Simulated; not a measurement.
# V_Ca-I_O in CaO (Fm-3m), charge −1, part 2 of 2

One charge state (−1) of a complex in CaO (Fm-3m), run in a cell of 54 host atoms with 1 site emptied and I put on another atom's site.

Plane-wave PAW DFT, r2SCAN; relaxation and single points of a defect supercell at fixed charge in a uniform background.

So far: The structure; Relaxation, r2SCAN.

## 3. Single point

Level of this step: plane-wave PAW DFT, r2SCAN; single point of a charged defect supercell on the structure relaxed with r2SCAN; PAW set soft_1.

Defect states can disperse in a cell of this size, so the energy is taken again at a 2×2×2 shifted mesh, on the relaxed structure. This run also reports how far each state near the gap is spread.

The sampling is now a 2×2×2 shifted mesh.

The input, qm1.point/input.yaml:

```yaml
crystal:
  checkpoint: "../qm1.relax.run"
  host: checkpoint
total_charge: -1
basis:
  ecutwfc: 500
  xc_grid: 2
hamiltonian:
  xc: r2scan
  pseudopotentials: { kind: paw, paw: { folder: soft_1 } }
kpoints:
  mp_grid: { grid: [2, 2, 2], shift: [0.5, 0.5, 0.5] }
scf:
  occupations: { method: fermi_dirac, width: 0.01 }
  max_iter: 80
output:
  forces: true
  eigenvalues: true
  charged_corrections:
    epsilon: 3.85
    static_epsilon: 16.67
    defect_position: [0.583333, 0.583333, 0.416667]
  eigenstates: { localisation: true }
  populations: true
  band_densities: [{ bands: [v1, v1] }, { bands: [c1, c1] }]
  write_density: true
  write_potential: true
  volumetric_format: npy
  elf: true
checkpoint:
  read: "../qm1.relax.run"
  write: "../qm1.point.run"
  compress: false
  write_wavefunctions: false
  write_every: 100000
```

Launch:

```
$ dft run input.yaml --threads 4 --pin off --max-ram 15073MiB --backend cpu --events-out ev --progress --plain --runs-dir out
```

Numbers of over 12 decimals in the logs are rounded to 6 here.

Log:

```text
[...]
crystal.checkpoint: the structure is that of <dir>, a `relax` run, at its step 10: its result, under r2scan at a charge of -1 e; 53 atoms read, 0 with a starting moment; crystal.structure_sha256 for this input is
[...]
Crystal: 53 atoms, lattice volume = 744.345 Å³
Basis set: ecut = 500 eV, 18883 PW (Γ), exchange–correlation on 150×150×150 points (8 copies of the dense FFT grid, shifted against one another)
Bands: 270, of which v1, the nominal top of the filled ones, is band 217 counted from 1 (216 counted from 0)
Symmetry: 1 space group operations
[...]
k-points: 4 of 8 (time reversal used)
[...]
SCF iter   7: F=-69761.665411 eV  HF=-69761.665411 eV  |F-HF|=4.37e-11  |Δ(HF+E_count)|=   9.55e-9  Δρ=7.56e-7  dr2=3.74e-9  dr2_τ=2.55e-10  ethr=2.30e-11  ⟨swp⟩=8.0  Hψ=5805  notcnv=0
SCF 1 converged in 7 iterations: F = -69761.665411 eV  dr2 = 3.74e-9
[...]
SCF converged after 7 iterations
Free energy (F): -69761.665411 eV
[...]
Internal energy: -69761.665411 eV  (E = F + TS)
E sigma→0 (E₀):  -69761.665411 eV
Fermi energy:    10.001560 eV
[...]
--- Forces (eV/Å), atoms counted from 1 ---
  atom   1  Ca     0.00470018     0.01190083     0.02206866
  atom   2  O     -0.00230331    -0.00453557    -0.00367055
  [... 25 atoms left out ...]
  atom  28  I     -0.03762804    -0.02192808    -0.07317329
  [... 3 atoms left out ...]
  atom  32  O     -0.00832754     0.02636504     0.01987053
  atom  33  Ca     0.00438948     0.01844119     0.00713057
  atom  34  O     -0.01704209     0.00049709    -0.01227234
  atom  35  Ca     0.01424968     0.00109505     0.02452213
  [... 8 atoms left out ...]
  atom  44  O      0.02595561    -0.00452634     0.01874436
  atom  45  Ca     0.02811847     0.00153541     0.00402211
  atom  46  O     -0.00354723    -0.01630498    -0.01225354
  atom  47  Ca     0.00411465     0.00277318     0.02054626
  [... 1 atom left out ...]
  atom  49  Ca    -0.00883999    -0.01432530    -0.00198738
  [... 4 atoms left out ...]
  max |Σ_I F_I| component: 1.96e-2 eV/Å
--- Charged-cell corrections in eV (Makov–Payne, q = -1.000 e, ε = 3.850 of the electrons, 16.670 with the ions) ---
[...]
E_corr1          = +0.595995  (monopole, q²α_M/2εL)
  F Makov-Payne    = n/a  (the rows are of the electrons' constant alone; dft place-levels tells what screens the charge)
[...]
--- Band table (eV) ---
[...]
[... further k-points left out ...]
--- Löwdin populations: 53 sites ---
  site symbol       q [e]
     0     Ca      8.3312
     1      O      7.3682
  [... 25 atoms left out ...]
    27      I     17.4390
  [... 3 atoms left out ...]
    31      O      7.3808
    32     Ca      8.3500
    33      O      7.3806
    34     Ca      8.3500
  [... 8 atoms left out ...]
    43      O      7.3808
    44     Ca      8.3501
    45      O      7.3806
    46     Ca      8.3501
  [... 1 atom left out ...]
    48     Ca      8.3395
  [... 4 atoms left out ...]
  spilling = 0.018526 (of n_electrons = 434.000000)
--- Band densities, each state counted as filled ---
  window                                       electrons  max residual (eV)  cut levels
  bands: [v1, v1]                               2.000000             1.8e-9           0
  bands: [c1, c1]                               2.000000             1.3e-4           0
```

It took 1.9 min on 4 threads of Arm Neoverse V1, shared host; peak memory 4.7 GiB; 7.4 min of CPU time.

In the SCF lines HF is the Harris–Foulkes energy and dr2 the Hartree energy of the density residual, in eV; the loop may stop once dr2 is under the threshold and the program's other checks hold. Hψ counts applications of the Hamiltonian.

Under r2SCAN at a 2×2×2 shifted mesh the largest force component on this structure is 0.07 eV/Å.

States next to the filling edge at the first k-point, on the run's own zero (eigenstates.tsv). The participation number counts the atoms that a state is spread over, of 53; bands count from 0.

```tsv
spin	band	energy (eV)	occupation	participation	largest share on	share
both	211	7.385	2.00	9.7	O44	0.15
both	212	7.427	2.00	19.2	O36	0.09
both	213	7.545	2.00	10.7	O46	0.14
both	214	7.870	2.00	7.1	I28	0.21
both	215	7.985	2.00	8.0	O44	0.19
both	216	8.010	2.00	8.8	I28	0.20
both	217	12.149	0.00	36.1	Ca47	0.05
both	218	12.230	0.00	41.9	Ca5	0.04
both	219	12.289	0.00	43.4	Ca29	0.04
both	220	12.716	0.00	33.6	Ca29	0.10
both	221	12.725	0.00	39.3	Ca29	0.06
```

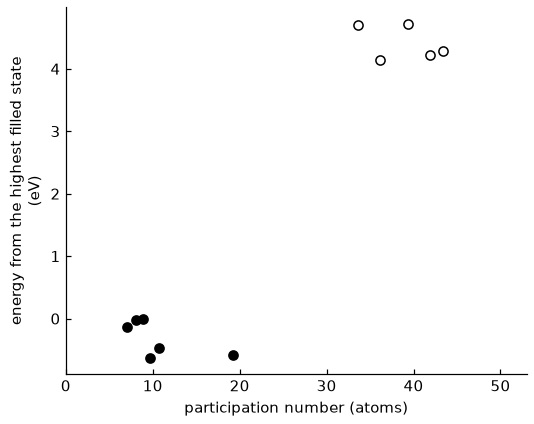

States next to the filling edge at the first k-point: energy against spread. Filled marks are occupied, open marks empty.

Under r2SCAN at the first k-point of a 2×2×2 shifted mesh, the highest filled state is spread over 9 of 53 atoms, and the lowest empty one, 4.14 eV above it, is spread over 36 of 53 atoms.

Valence electrons by atom (Löwdin), nearest atoms first, with the excess over far atoms of the same element, which can also hold differences between inequivalent host sites (the log counts sites from 0):

```tsv
atom	distance from the centre (Å)	electrons	excess
I28	0.17	17.439	-
Ca45	2.91	8.350	0.014
Ca33	2.92	8.350	0.014
Ca47	2.92	8.350	0.014
Ca35	2.93	8.350	0.014
O44	2.94	7.381	0.008
O32	2.94	7.381	0.008
O46	2.95	7.381	0.008
```

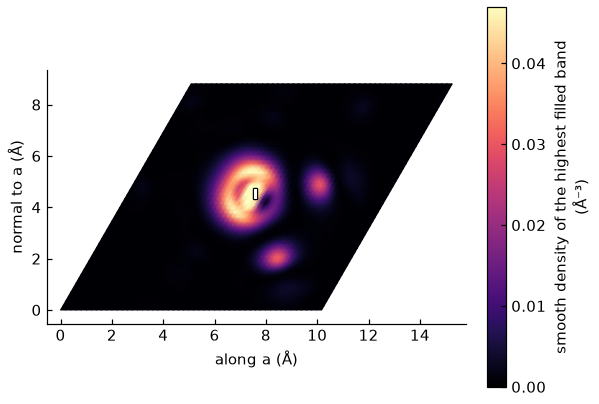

Smooth density of the highest filled band in the ac plane at fractional y = 0.583, through the centre, with atoms of I within 0.45 Å of it.

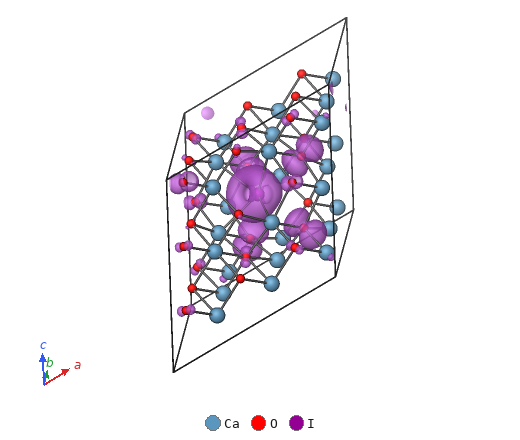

Surface of smooth density of the highest filled band = 0.014 Å⁻³, which holds about 70 % of the integral of its size.

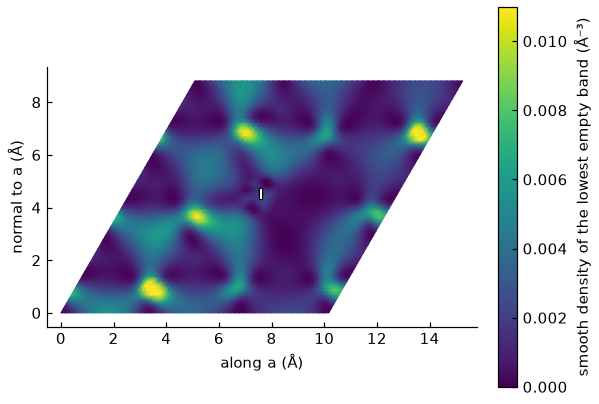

Smooth density of the lowest empty band in the ac plane at fractional y = 0.583, through the centre, with atoms of I within 0.45 Å of it.

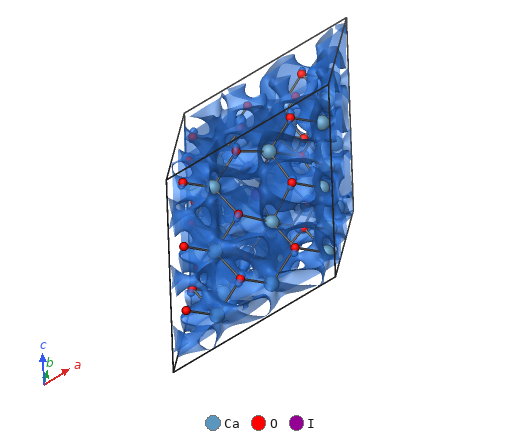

Surface of smooth density of the lowest empty band = 0.0026 Å⁻³, which holds about 70 % of the integral of its size.

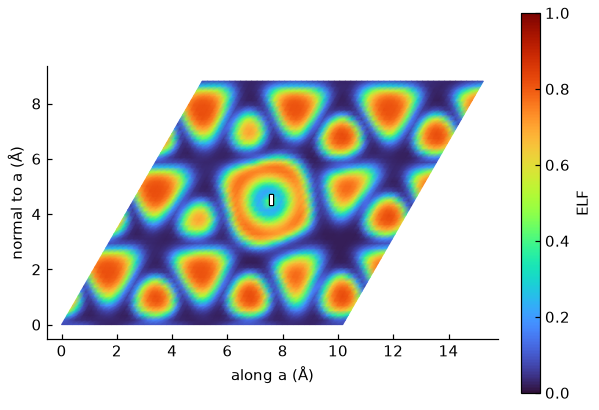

ELF in the ac plane at fractional y = 0.583, through the centre, with atoms of I within 0.45 Å of it. It is the smooth field of the valence electrons, not physical close to the nuclei.

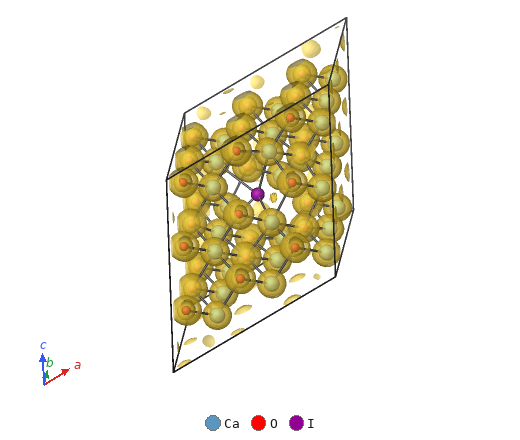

Surface of ELF = 0.79.

## 4. A twin run

The first relaxation is repeated from another random start, with a change in its input.

The input, qm1.try0/input.yaml:

```yaml
crystal:
  lattice:
    - [0.0, 2.39769239, 2.39769239]
    - [2.39769239, 0.0, 2.39769239]
    - [2.39769239, 2.39769239, 0.0]
  atoms:
    - { symbol: Ca, position: [0.0, 0.0, 0.0] }
    - { symbol: O, position: [0.5, 0.5, 0.5] }
  supercell: [3, 3, 3]
  defects: [{ vacancy: 50 }, { substitution: { at: 27, symbol: I } }]
total_charge: -1
basis:
  ecutwfc: 500
  xc_grid: 2
hamiltonian:
  xc: r2scan
  pseudopotentials: { kind: paw, paw: { folder: soft_1 } }
kpoints:
  mp_grid: { grid: [1, 1, 1], shift: [0.25, 0.25, 0.25] }
scf:
  occupations: { method: fixed }
  max_iter: 80
output:
  forces: true
  charged_corrections:
    epsilon: 3.85
    static_epsilon: 16.67
    defect_position: [0.583333, 0.583333, 0.416667]
relax:
  f_tol: 0.1
  max_steps: 40
  random_displacement: { amplitude: 0.05, seed: 7095 }
```

Log:

```text
[...]
Crystal: 53 atoms, lattice volume = 744.345 Å³
Basis set: ecut = 500 eV, 18883 PW (Γ), exchange–correlation on 150×150×150 points (8 copies of the dense FFT grid, shifted against one another)
Bands: 270, of which v1, the nominal top of the filled ones, is band 217 counted from 1 (216 counted from 0)
Symmetry: 1 space group operations
k-points: 1
[...]
SCF iter   1: F=—  HF=-69759.976062 eV  |F-HF|=—  |Δ(HF+E_count)|=         —  Δρ=9.03e-2  dr2=6.06e1  dr2_τ=1.39e0  ethr=3.10e-3  ⟨swp⟩=14.0  Hψ=1460  notcnv=0  defer=50
[...]
SCF iter   9: F=-69753.089346 eV  HF=-69753.089346 eV  |F-HF|=6.83e-7  |Δ(HF+E_count)|=   1.49e-5  Δρ=2.23e-5  dr2=4.93e-6  dr2_τ=3.13e-7  ethr=2.15e-8  ⟨swp⟩=5.0  Hψ=792  notcnv=0
SCF 1 converged in 9 iterations: F = -69753.089346 eV  dr2 = 4.93e-6
[...]
relax step   1: F+E_penalty+E_count = -69753.08934636 eV  Δ(F+E_penalty+E_count) = +0.000e0 eV  max|allowed force component| = 8.149e0 eV/Å  Δτ_max = 0.0000 Å  (9 SCF iters, dr2 threshold 1.00e-4 eV, accepted)
[...]
relax step   2: F+E_penalty+E_count = -69758.52189050 eV  Δ(F+E_penalty+E_count) = -5.433e0 eV  max|allowed force component| = 2.694e0 eV/Å  Δτ_max = 0.1949 Å  (6 SCF iters, dr2 threshold 1.00e-4 eV, accepted)
[...]
relax step   5: F+E_penalty+E_count = -69761.20172852 eV  Δ(F+E_penalty+E_count) = -3.212e-1 eV  max|allowed force component| = 5.863e-1 eV/Å  Δτ_max = 0.1956 Å  (6 SCF iters, dr2 threshold 1.00e-4 eV, accepted)
[...]
[... 3 atoms left out ...]
  atom  32  O     -0.00427468     0.06894074     0.00614433
  atom  33  Ca     0.00208562    -0.01456364    -0.00125073
  atom  34  O     -0.04296644    -0.00085424     0.01290490
  atom  35  Ca     0.01463446    -0.00392438     0.00434908
  [... 8 atoms left out ...]
  atom  44  O      0.06151875    -0.00351820     0.00015957
  atom  45  Ca    -0.01523775    -0.00142936     0.00248657
  atom  46  O     -0.00043342    -0.05286787     0.00215576
  atom  47  Ca    -0.00123704     0.00623499     0.00779579
  [... 1 atom left out ...]
  atom  49  Ca     0.00798086     0.00540917    -0.00585828
  [... 4 atoms left out ...]
  max |Σ_I F_I| component: 1.51e-2 eV/Å
--- Charged-cell corrections in eV (Makov–Payne, q = -1.000 e, ε = 16.670) ---
[...]
E_corr1          = +0.137647  (monopole, q²α_M/2εL)
[...]
--- Band table (eV) ---
[...]
--- Relaxed structure (7 steps of the walk, 7 accepted, 0 SCFs on fresh bases) ---
  F+E_penalty+E_count = -69761.39339184 eV   max|allowed force component| = 6.923e-2 eV/Å
  atoms:
    - { symbol: Ca, position: [-0.003711, -0.002640, 0.002595] }
    - { symbol: O, position: [0.163649, 0.164859, 0.169010] }
    [... 25 atoms left out ...]
    - { symbol: I, position: [0.570429, 0.571930, 0.428862] }
    [... 3 atoms left out ...]
    - { symbol: O, position: [0.479513, 0.854595, 0.145604] }
    - { symbol: Ca, position: [0.312509, 0.681840, 0.318107] }
    - { symbol: O, position: [0.480149, 0.854642, 0.518731] }
    - { symbol: Ca, position: [0.312067, 0.681439, 0.686794] }
    [... 8 atoms left out ...]
    - { symbol: O, position: [0.853348, 0.480722, 0.145735] }
    - { symbol: Ca, position: [0.680615, 0.313640, 0.318268] }
    - { symbol: O, position: [0.853687, 0.481234, 0.518713] }
    - { symbol: Ca, position: [0.680341, 0.313189, 0.686766] }
    [... 1 atom left out ...]
    - { symbol: Ca, position: [0.662474, 0.663608, 0.009841] }
    [... 4 atoms left out ...]
[key lines of the parts left out:]
SCF converged after 2 iterations
Free energy (F): -69761.393392 eV
Fermi energy:    8.017875 eV
```

It took 2 min on 4 threads; peak memory 1.7 GiB.

What was changed: loose forces. The energy moves by 1.2 meV alone, so this change doesn't matter here.

From the caveats of place-levels on the r2SCAN run of this state at a 2×2×2 shifted mesh, each cut to its opening words:

- charge −1: it parts from the run at its places by a charge that spreads by about 2 Å along one vector (1.4 Å or more is wide), by its potential at epsilon 3.85, taken for [...]
- charge −1: its alignment with the host at atomic sites is doubtful: the cell is too small to show whether the defect's potential has decayed: take a larger one
- charge −1: the far atoms show a dipole or second moment of the defect's charge, for which the correction takes or leaves out 4.835 eV: further moments aren't read, and [...]

## 5. Results

| Property | Result |
| --- | --- |
| charge | −1 |
| total moment | none, the run has no spin polarisation |
| energy gained in the first finished relaxation of this state as set up | 9.76 eV, from the randomly displaced start |
| largest displacement from the ideal sites | 1.03 Å |
| atoms nearest to the centre | I 0.17, Ca 2.91, Ca 2.92, Ca 2.92, Ca 2.93, O 2.94, O 2.94, O 2.95, O 2.95 Å |
| highest filled state at the first k-point | spread over 9 of 53 atoms |
| lowest empty state at the first k-point | 4.14 eV above it, spread over 36 of 53 atoms |

What this shows: At charge −1 the cell relaxes by 9.76 eV from its start (a figure that depends in part on that start) in its first finished relaxation; after the last one (r2SCAN) atoms stand up to 1.03 Å from the ideal sites; at the first k-point the highest filled state is spread over 9 of 53 atoms and the lowest empty one lies 4.14 eV above it. place-levels (r2SCAN) holds charge −1 at 0 μB (lowest) and 2 μB (3.38 eV over the lowest), and puts (0/−1) at 0.76 eV (no change of the lowest state) and (−1/−2) at 4.24 eV (with band filling) above the valence top, with a gap of 4.20 eV. The energy fell by 9.763 eV from the randomly displaced start; against the sites as typed, I28 ends farthest off, by 1.03 Å, once the mean shift is taken out. Against a neutral run at the same places, place-levels reads the difference in charge as wide (1.98 Å where it is widest against the cell, wide from 1.44 Å); the carrier so read can be that of either run. Keep in mind: r2SCAN makes the gap too small and tends to spread out bound carriers; spin–orbit coupling, which can matter with heavy atoms, is left out.

[Logs are printed without paths, hosts, clocks, repeated set-up lines and the standing remarks that a program may print on its own settings, such as how far it seeks lower states.]

[Hosts, paths, dates, database ids (printed as entryN), source tags and the programs' standing remarks are cut or masked in the printed files.]

[A defect's name tells the site on which it was built; relaxed atoms can leave that site.]

[For some hosts the program warned that the k-mesh of the response run may be too coarse for force constants and the static dielectric constant; such warnings are not shown here.]
